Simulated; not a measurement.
# P2H4 (singlet): one geometry, many settings at a displaced geometry (v2)

What do other methods and options give for P2H4 (singlet) at this geometry, and how long do they take?

The runs use an electronic-structure code, Gaussian basis; the settings change from run to run.

19 further runs of the same task are left out: 3 for a known fault of the program, 8 that didn't finish, 8 set aside as unsound or not needed.

### 1 What is computed

The geometry is a PBE0/def2-TZVP stationary point (not a proven minimum) with its atoms shifted at random (size 0.100 Å).

6 atoms, charge 0, spin multiplicity 1.

Atoms are counted from 1 here; the program's logs count them from 0.

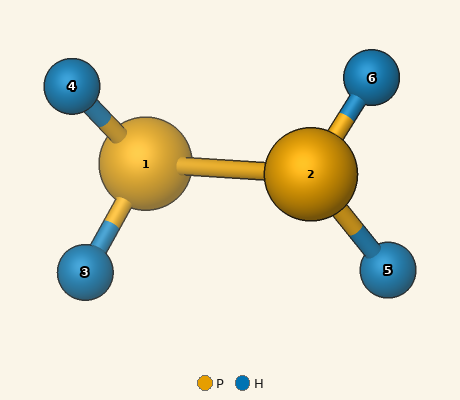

The geometry (phosphorus amber, hydrogen blue); atoms are numbered from 1 in the order of the file.

### 2 MP2 on RHF/cc-pVDZ

Contents of in.yaml:

```yaml
crystal:
  periodic: [false, false, false]
  atoms:
    - {symbol: P, position_ang: [-0.051829, 0.000347, 1.102442]}
    - {symbol: P, position_ang: [0.047140, 0.008720, -1.098113]}
    - {symbol: H, position_ang: [0.826142, -1.046463, 1.311497]}
    - {symbol: H, position_ang: [0.909252, 0.943786, 1.329711]}
    - {symbol: H, position_ang: [-0.862416, -1.120865, -1.396604]}
    - {symbol: H, position_ang: [-0.728884, 0.944917, -1.377638]}
basis:
  gaussian: {orbitals: cc-pVDZ, fitting: {mean_field: def2-universal-jkfit}}
magnetization: {spin_polarized: false}
correlation: {method: mp2, electrons: all}
```

Launch:

```console
$ dft run in.yaml --threads 1 --pin off --events-out ev --progress --plain --max-ram 2393MiB
```

Output:

```text
Functional definition: HF
  name "HF"
  cite "Fock, Z. Phys. 61, 126 (1930) doi:10.1007/BF01340294"
  parent pbe
  exchange = exact_x
  correlation = 0
328 factors; integrals over basis functions are off by at most 4.2e-1 eV
mean field evaluation 1: about -18605.4992 eV, gradient 1.2e1 eV
mean field evaluation 2: about -18606.2809 eV, gradient 3.6e0 eV
mean field evaluation 4: about -18606.3716 eV, gradient 2.0e-1 eV
mean field -18606.37196827 eV, -683.7715579822 hartree, gradient 1.9e-6 eV, S^2 0.000000; 0 other end points of the search recorded, 0 dependent functions left out
reference -18606.37196827 eV, -683.7715579822 hartree; 17, 17 occupied and 39, 39 virtual orbitals, 328 factors
second order -7.16473493 eV of doubles, -0.00000000 eV of singles
Total energy: -18613.53670320 eV, -684.0348571343 hartree
```

Wall time 0.55 s (1 thread of Intel Xeon at 2.50GHz, shared host).

### 3 MP2 on RHF/6-31G

Edit in.yaml of step 2 so:

```diff
@@ -10,4 +10,5 @@
 basis:
-  gaussian: {orbitals: cc-pVDZ, fitting: {mean_field: def2-universal-jkfit}}
+  gaussian: {orbitals: 6-31G, point_charges: [{charge: 0.50, position_ang: [5.300, 0.341, 0.368]}]}
 magnetization: {spin_polarized: false}
-correlation: {method: mp2, electrons: all}
+hamiltonian: {pseudopotentials: {relativity: scalar}}
+correlation: {method: mp2, electrons: valence}
```

Same command.

Output:

```text
Functional definition: HF
  name "HF"
  cite "Fock, Z. Phys. 61, 126 (1930) doi:10.1007/BF01340294"
  parent pbe
  exchange = exact_x
  correlation = 0
414 factors; integrals over basis functions are off by at most 2.5e-4 eV
mean field evaluation 1: about -18641.7835 eV, gradient 1.1e1 eV
mean field evaluation 2: about -18641.7882 eV, gradient 1.1e1 eV
mean field evaluation 4: about -18642.4125 eV, gradient 4.6e-1 eV
mean field evaluation 8: about -18642.4146 eV, gradient 2.7e-6 eV
mean field -18642.41456109 eV, -685.0960988375 hartree, gradient 1.3e-6 eV, S^2 0.000000; 0 other end points of the search recorded, 0 dependent functions left out
10 core orbitals not correlated: weight in the atoms' cores, before any rotation towards them, 1.000 or more for the frozen orbitals, at most 0.000 for the correlated occupied ones
reference -18642.41456109 eV, -685.0960988375 hartree; 7, 7 occupied and 17, 17 virtual orbitals, 414 factors
second order -3.10792592 eV of doubles, -0.00000000 eV of singles
Total energy: -18645.52248701 eV, -685.2103130086 hartree
Relativity: scalar
```

Wall time 0.74 s (1 thread of Intel Xeon at 2.50GHz, shared host).

### 4 CCSD on RHF/STO-3G

Edit in.yaml of step 3 so:

```diff
@@ -10,5 +10,4 @@
 basis:
-  gaussian: {orbitals: 6-31G, point_charges: [{charge: 0.50, position_ang: [5.300, 0.341, 0.368]}]}
+  gaussian: {orbitals: STO-3G, point_charges: [{charge: -0.50, position_ang: [3.630, -0.870, 0.740]}]}
 magnetization: {spin_polarized: false}
-hamiltonian: {pseudopotentials: {relativity: scalar}}
-correlation: {method: mp2, electrons: valence}
+correlation: {method: ccsd, electrons: outside_noble_gas}
```

Launched as before.

Output:

```text
Functional definition: HF
  name "HF"
  cite "Fock, Z. Phys. 61, 126 (1930) doi:10.1007/BF01340294"
  parent pbe
  exchange = exact_x
  correlation = 0
244 factors; integrals over basis functions are off by at most 2.5e-5 eV
mean field evaluation 1: about -18397.9947 eV, gradient 4.5e0 eV
mean field evaluation 2: about -18398.0328 eV, gradient 4.5e0 eV
mean field evaluation 4: about -18398.1443 eV, gradient 2.4e-1 eV
mean field evaluation 8: about -18398.1448 eV, gradient 2.5e-6 eV
mean field -18398.14479599 eV, -676.1193505420 hartree, gradient 2.5e-6 eV, S^2 0.000000; 0 other end points of the search recorded, 0 dependent functions left out
10 core orbitals not correlated: weight in the atoms' cores, before any rotation towards them, 1.000 or more for the frozen orbitals, at most 0.000 for the correlated occupied ones
reference -18398.14479599 eV, -676.1193505420 hartree; 7, 7 occupied and 5, 5 virtual orbitals, 244 factors
second order -1.89501359 eV of doubles, -0.00000000 eV of singles
cycle   1  -2.45258554 eV  change   -5.6e-1 eV  update   6.3e-2
cycle   2  -2.75105048 eV  change   -3.0e-1 eV  update   2.5e-2
cycle   3  -2.76055123 eV  change   -9.5e-3 eV  update   4.8e-3
cycle   4  -2.76144284 eV  change   -8.9e-4 eV  update   1.1e-3
cycle   5  -2.76111473 eV  change    3.3e-4 eV  update   3.2e-4
cycle   6  -2.76096112 eV  change    1.5e-4 eV  update   8.4e-5
cycle   7  -2.76101084 eV  change   -5.0e-5 eV  update   2.2e-5
cycle   8  -2.76100576 eV  change    5.1e-6 eV  update   4.5e-6
Total energy: -18400.90580175 eV, -676.2208156323 hartree
```

Wall time 0.41 s (1 thread of Intel Xeon at 2.50GHz, shared host).

From the report: correlation -2.7610 eV; T1 0.006; largest double amplitude 0.08.

### 5 MP2 on UHF/STO-3G

Edit in.yaml of step 4 so:

```diff
@@ -10,4 +10,5 @@
 basis:
-  gaussian: {orbitals: STO-3G, point_charges: [{charge: -0.50, position_ang: [3.630, -0.870, 0.740]}]}
-magnetization: {spin_polarized: false}
-correlation: {method: ccsd, electrons: outside_noble_gas}
+  gaussian: {orbitals: STO-3G}
+magnetization: {spin_polarized: true, initial_magnetization: 0}
+correlation: {method: mp2, electrons: all}
+accuracy: high
```

The command is unchanged.

Output:

```text
Functional definition: HF
  name "HF"
  cite "Fock, Z. Phys. 61, 126 (1930) doi:10.1007/BF01340294"
  parent pbe
  exchange = exact_x
  correlation = 0
389 factors; integrals over basis functions are off by at most 4.5e-9 eV
mean field evaluation 1: about -18397.9667 eV, gradient 3.2e0 eV
mean field evaluation 2: about -18398.0052 eV, gradient 3.2e0 eV
mean field evaluation 4: about -18398.1164 eV, gradient 1.7e-1 eV
mean field evaluation 8: about -18398.1168 eV, gradient 2.9e-6 eV
mean field -18398.11679849 eV, -676.1183216530 hartree, gradient 1.4e-8 eV, S^2 0.000000; 0 other end points of the search recorded, 0 dependent functions left out
reference -18398.11679849 eV, -676.1183216530 hartree; 17, 17 occupied and 5, 5 virtual orbitals, 389 factors
second order -1.98596939 eV of doubles, -0.00000000 eV of singles
Total energy: -18400.10276788 eV, -676.1913046819 hartree
```

Run time: 0.49 s. Hardware: 1 thread of Intel Xeon at 2.50GHz, shared host.

From the report: ⟨S²⟩ of the determinant 0.000 (pure singlet: 0.00).

### 6 NEVPT2(6,5)/6-31G*

Edit in.yaml of step 5 so:

```diff
@@ -10,5 +10,3 @@
 basis:
-  gaussian: {orbitals: STO-3G}
-magnetization: {spin_polarized: true, initial_magnetization: 0}
-correlation: {method: mp2, electrons: all}
-accuracy: high
+  gaussian: {orbitals: "6-31G*"}
+correlation: {method: sc_nevpt2, electrons: outside_noble_gas, active_space: {window: {electrons: 6, orbitals: 5}, states: [{multiplicity: 1, weights: [1, 1, 1, 0.5]}]}}
```

Same command.

Output:

```text
Functional definition: HF
  name "HF"
  cite "Fock, Z. Phys. 61, 126 (1930) doi:10.1007/BF01340294"
  parent pbe
  exchange = exact_x
  correlation = 0
870 factors; integrals over basis functions are off by at most 1.3e-7 eV
mean field evaluation 1: about -18604.3328 eV, gradient 1.3e1 eV
mean field evaluation 2: about -18604.3786 eV, gradient 1.3e1 eV
mean field evaluation 4: about -18605.2628 eV, gradient 7.9e-1 eV
mean field evaluation 8: about -18605.2682 eV, gradient 3.4e-4 eV
mean field -18605.26819128 eV, -683.7309949258 hartree, gradient 1.8e-6 eV, S^2 0.000000; 0 other end points of the search recorded, 0 dependent functions left out
reference -18605.26819128 eV, -683.7309949258 hartree; 17, 17 occupied and 29, 29 virtual orbitals, 870 factors
state -18605.52056947 eV, -683.7402696533 hartree
state -18598.97790404 eV, -683.4998311335 hartree
state -18598.91890736 eV, -683.4976630456 hartree
state -18597.20970236 eV, -683.4348509202 hartree
state -18605.52056947 eV, -683.7402696533 hartree; corrected -18610.83681319 eV, -683.9356380065 hartree
state -18598.97790404 eV, -683.4998311335 hartree; corrected -18604.65216591 eV, -683.7083564112 hartree
state -18598.91890736 eV, -683.4976630456 hartree; corrected -18604.46560536 eV, -683.7015004374 hartree
state -18597.20970236 eV, -683.4348509202 hartree; corrected -18602.90239284 eV, -683.6440534367 hartree
Total energy: -18606.11593740 eV, -683.7621490210 hartree
```

Wall time 5.5 s (1 thread of Intel Xeon at 2.50GHz, shared host).

From the report: 100 determinants; active occupations (of the averaged states) 1.97, 1.86, 1.40, 0.48, 0.29.

### 7 CCSD on RHF/cc-pVDZ

Edit in.yaml of step 6 so:

```diff
@@ -10,3 +10,5 @@
 basis:
-  gaussian: {orbitals: "6-31G*"}
-correlation: {method: sc_nevpt2, electrons: outside_noble_gas, active_space: {window: {electrons: 6, orbitals: 5}, states: [{multiplicity: 1, weights: [1, 1, 1, 0.5]}]}}
+  gaussian: {orbitals: cc-pVDZ}
+magnetization: {spin_polarized: false}
+hamiltonian: {pseudopotentials: {relativity: scalar}}
+correlation: {method: ccsd, electrons: all}
```

Same command.

Output:

```text
Functional definition: HF
  name "HF"
  cite "Fock, Z. Phys. 61, 126 (1930) doi:10.1007/BF01340294"
  parent pbe
  exchange = exact_x
  correlation = 0
557 factors; integrals over basis functions are off by at most 1.2e-3 eV
mean field evaluation 1: about -18645.1432 eV, gradient 1.2e1 eV
mean field evaluation 2: about -18645.1733 eV, gradient 1.2e1 eV
mean field evaluation 4: about -18646.0372 eV, gradient 8.2e-1 eV
mean field evaluation 8: about -18646.0428 eV, gradient 7.4e-4 eV
mean field -18646.04281946 eV, -685.2294348734 hartree, gradient 2.9e-6 eV, S^2 0.000000; 0 other end points of the search recorded, 0 dependent functions left out
reference -18646.04281946 eV, -685.2294348734 hartree; 17, 17 occupied and 39, 39 virtual orbitals, 557 factors
second order -7.17293377 eV of doubles, -0.00000000 eV of singles
cycle   1  -8.02370810 eV  change   -8.5e-1 eV  update   7.1e-2
cycle   2  -8.33579419 eV  change   -3.1e-1 eV  update   2.4e-2
cycle   3  -8.35291989 eV  change   -1.7e-2 eV  update   6.3e-3
cycle   4  -8.35154425 eV  change    1.4e-3 eV  update   2.3e-3
cycle   5  -8.35112755 eV  change    4.2e-4 eV  update   8.1e-4
cycle   6  -8.35103006 eV  change    9.7e-5 eV  update   2.7e-4
cycle   7  -8.35106466 eV  change   -3.5e-5 eV  update   8.6e-5
cycle   8  -8.35107306 eV  change   -8.4e-6 eV  update   2.5e-5
Total energy: -18654.39389252 eV, -685.5363311479 hartree
Relativity: scalar
```

Wall time 3.7 s (1 thread of Intel Xeon at 2.50GHz, shared host).

From the report: correlation -8.3511 eV; T1 0.007; largest double amplitude 0.05.

### 8 BCCD(T) on RHF/6-31G*

Edit in.yaml of step 7 so:

```diff
@@ -10,5 +10,5 @@
 basis:
-  gaussian: {orbitals: cc-pVDZ}
+  gaussian: {orbitals: "6-31G*"}
 magnetization: {spin_polarized: false}
-hamiltonian: {pseudopotentials: {relativity: scalar}}
-correlation: {method: ccsd, electrons: all}
+correlation: {method: bccd_t, electrons: outside_noble_gas}
+scf: {lower_state_search: light}
```

Launched as before.

Output:

```text
Functional definition: HF
  name "HF"
  cite "Fock, Z. Phys. 61, 126 (1930) doi:10.1007/BF01340294"
  parent pbe
  exchange = exact_x
  correlation = 0
458 factors; integrals over basis functions are off by at most 9.3e-4 eV
mean field evaluation 1: about -18604.3326 eV, gradient 1.3e1 eV
mean field evaluation 2: about -18604.3785 eV, gradient 1.3e1 eV
mean field evaluation 4: about -18605.2628 eV, gradient 7.9e-1 eV
mean field evaluation 8: about -18605.2681 eV, gradient 3.4e-4 eV
mean field -18605.26809017 eV, -683.7309912100 hartree, gradient 1.8e-6 eV, S^2 0.000000; 0 other end points of the search recorded, 0 dependent functions left out
10 core orbitals not correlated: weight in the atoms' cores, before any rotation towards them, 1.000 or more for the frozen orbitals, at most 0.000 for the correlated occupied ones
reference -18605.26809017 eV, -683.7309912100 hartree; 7, 7 occupied and 29, 29 virtual orbitals, 458 factors
second order -5.48090043 eV of doubles, -0.00000000 eV of singles
cycle   1  -6.28980557 eV  change   -8.1e-1 eV  update   7.2e-2
cycle   2  -6.58510085 eV  change   -3.0e-1 eV  update   2.5e-2
cycle   3  -6.60745830 eV  change   -2.2e-2 eV  update   7.0e-3
cycle   4  -6.60471140 eV  change    2.7e-3 eV  update   2.4e-3
cycle   5  -6.60397330 eV  change    7.4e-4 eV  update   8.2e-4
cycle   6  -6.60390492 eV  change    6.8e-5 eV  update   2.5e-4
cycle   7  -6.60390638 eV  change   -1.5e-6 eV  update   8.0e-5
cycle   8  -6.60392297 eV  change   -1.7e-5 eV  update   2.1e-5
cycle   9  -6.60392007 eV  change    2.9e-6 eV  update   6.4e-6
perturbative correction -0.19206817 eV, -0.0070583751 hartree
Total energy: -18612.06407841 eV, -683.9807391713 hartree
```

Wall time 1.7 s (1 thread of Intel Xeon at 2.50GHz, shared host).

From the report: correlation -6.7960 eV; largest double amplitude 0.06.

### 9 CCSD on RHF/cc-pVDZ

Edit in.yaml of step 8 so:

```diff
@@ -10,5 +10,6 @@
 basis:
-  gaussian: {orbitals: "6-31G*"}
+  gaussian: {orbitals: cc-pVDZ}
 magnetization: {spin_polarized: false}
-correlation: {method: bccd_t, electrons: outside_noble_gas}
+correlation: {method: ccsd, electrons: outside_noble_gas}
 scf: {lower_state_search: light}
+output: {forces: true}
```

Same command.

Output:

```text
Functional definition: HF
  name "HF"
  cite "Fock, Z. Phys. 61, 126 (1930) doi:10.1007/BF01340294"
  parent pbe
  exchange = exact_x
  correlation = 0
557 factors; integrals over basis functions are off by at most 1.2e-3 eV
mean field evaluation 1: about -18605.4703 eV, gradient 1.2e1 eV
mean field evaluation 2: about -18605.5010 eV, gradient 1.2e1 eV
mean field evaluation 4: about -18606.3672 eV, gradient 8.2e-1 eV
mean field evaluation 8: about -18606.3727 eV, gradient 7.5e-4 eV
mean field -18606.37272042 eV, -683.7715856232 hartree, gradient 3.0e-6 eV, S^2 0.000000; 0 other end points of the search recorded, 0 dependent functions left out
10 core orbitals not correlated: weight in the atoms' cores, before any rotation towards them, 1.000 or more for the frozen orbitals, at most 0.000 for the correlated occupied ones
reference -18606.37272042 eV, -683.7715856232 hartree; 7, 7 occupied and 39, 39 virtual orbitals, 557 factors
second order -6.75824093 eV of doubles, -0.00000000 eV of singles
cycle   1  -7.64336546 eV  change   -8.9e-1 eV  update   7.1e-2
cycle   2  -7.95527347 eV  change   -3.1e-1 eV  update   2.4e-2
cycle   3  -7.97331625 eV  change   -1.8e-2 eV  update   6.3e-3
cycle   4  -7.97201667 eV  change    1.3e-3 eV  update   2.2e-3
cycle   5  -7.97147081 eV  change    5.5e-4 eV  update   8.0e-4
cycle   6  -7.97143152 eV  change    3.9e-5 eV  update   2.7e-4
cycle   7  -7.97146570 eV  change   -3.4e-5 eV  update   8.4e-5
cycle   8  -7.97146778 eV  change   -2.1e-6 eV  update   2.4e-5
cycle   9  -7.97146336 eV  change    4.4e-6 eV  update   7.4e-6
the calculation of the forces begins
mean field evaluation 16: about -18606.3358 eV, gradient 1.9e-1 eV
Total energy: -18614.34418379 eV, -684.0645314985 hartree
Atom 0 at    -0.051829     0.000347     1.102442 Å, force    -2.349022    -0.218765     0.726355 eV/Å
Atom 1 at     0.047140     0.008720    -1.098113 Å, force     4.140219    -5.284195    -0.153809 eV/Å
Atom 2 at     0.826142    -1.046463     1.311497 Å, force     0.697436    -0.873435    -0.080580 eV/Å
Atom 3 at     0.909252     0.943786     1.329711 Å, force     1.111912     1.129534     0.014510 eV/Å
Atom 4 at    -0.862416    -1.120865    -1.396604 Å, force     0.403593     0.931864     0.458126 eV/Å
Atom 5 at    -0.728884     0.944917    -1.377638 Å, force    -4.004138     4.314997    -0.964602 eV/Å
Dipole moment:    -0.014106     0.032908     0.001758 e Å
```

Wall time 4.3 s (1 thread of Intel Xeon at 2.50GHz, shared host).

From the report: correlation -7.9715 eV; T1 0.011; largest double amplitude 0.05.

### 10 MP2 on RHF/6-31++G**

Edit in.yaml of step 9 so:

```diff
@@ -10,6 +10,5 @@
 basis:
-  gaussian: {orbitals: cc-pVDZ}
+  gaussian: {orbitals: "6-31++G**"}
 magnetization: {spin_polarized: false}
-correlation: {method: ccsd, electrons: outside_noble_gas}
-scf: {lower_state_search: light}
-output: {forces: true}
+correlation: {method: mp2, electrons: outside_noble_gas}
+scf: {lower_state_search: off}
```

Launched as before.

Output:

```text
Functional definition: HF
  name "HF"
  cite "Fock, Z. Phys. 61, 126 (1930) doi:10.1007/BF01340294"
  parent pbe
  exchange = exact_x
  correlation = 0
these checks for a lower state are left out or cut short: stability, starts, cluster_reference, orbital_swaps, neighbouring_geometries, increment
620 factors; integrals over basis functions are off by at most 9.0e-4 eV
mean field evaluation 1: about -18604.5158 eV, gradient 1.3e1 eV
mean field evaluation 2: about -18604.5535 eV, gradient 1.3e1 eV
mean field evaluation 4: about -18605.5367 eV, gradient 8.4e-1 eV
mean field evaluation 8: about -18605.5432 eV, gradient 7.7e-4 eV
mean field -18605.54321998 eV, -683.7411020441 hartree, gradient 3.7e-6 eV, S^2 0.000000; 0 other end points of the search recorded, 0 dependent functions left out
10 core orbitals not correlated: weight in the atoms' cores, before any rotation towards them, 1.000 or more for the frozen orbitals, at most 0.000 for the correlated occupied ones
reference -18605.54321998 eV, -683.7411020441 hartree; 7, 7 occupied and 53, 53 virtual orbitals, 620 factors
second order -6.34051414 eV of doubles, -0.00000000 eV of singles
Total energy: -18611.88373412 eV, -683.9741116408 hartree
Checks for a lower state left out: stability, starts, cluster_reference, orbital_swaps, neighbouring_geometries, increment
```

It took 1 s on 1 thread of Intel Xeon at 2.50GHz, shared host.

### 11 The runs in one table

Where basis and cores are those of an earlier RCCSDT(Q)/cc-pVDZ run (-18614.6070 eV), and the state is the same kind, the miss against it is given.

| level | correlated | functions | energy (eV) | from RCCSDT(Q) (meV) | time |
| --- | --- | --- | --- | --- | --- |
| MP2 on RHF/cc-pVDZ | all | 56 | -18613.5367 |  | 0.55 s |
| MP2 on RHF/6-31G (beside a point charge, relativity set) | valence | 34 | -18645.5225 |  | 0.74 s |
| CCSD on RHF/STO-3G (beside a point charge) | outside noble gas | 22 | -18400.9058 |  | 0.41 s |
| MP2 on UHF/STO-3G | all | 22 | -18400.1028 |  | 0.49 s |
| NEVPT2(6,5)/6-31G* (mean of several states) | outside noble gas | 46 | -18606.1159 |  | 5.5 s |
| CCSD on RHF/cc-pVDZ (relativity set) | all | 56 | -18654.3939 |  | 3.7 s |
| BCCD(T) on RHF/6-31G* | outside noble gas | 46 | -18612.0641 |  | 1.7 s |
| CCSD on RHF/cc-pVDZ | outside noble gas | 56 | -18614.3442 | 262.8 | 4.3 s |
| MP2 on RHF/6-31++G** | outside noble gas | 70 | -18611.8837 |  | 1 s |

### 12 Outcome

| quantity | value |
| --- | --- |
| runs | 9 |
| quickest | CCSD on RHF/STO-3G (beside a point charge), 0.41 s |
| slowest | NEVPT2(6,5)/6-31G* (mean of several states), 5.5 s |

What this shows: Total energies in different bases, with other cores or another treatment of relativity can't be set against each other. NEVPT2(6,5)/6-31G* (mean of several states) took 13 times as long as CCSD on RHF/STO-3G (beside a point charge); the jobs differ in more than the method.
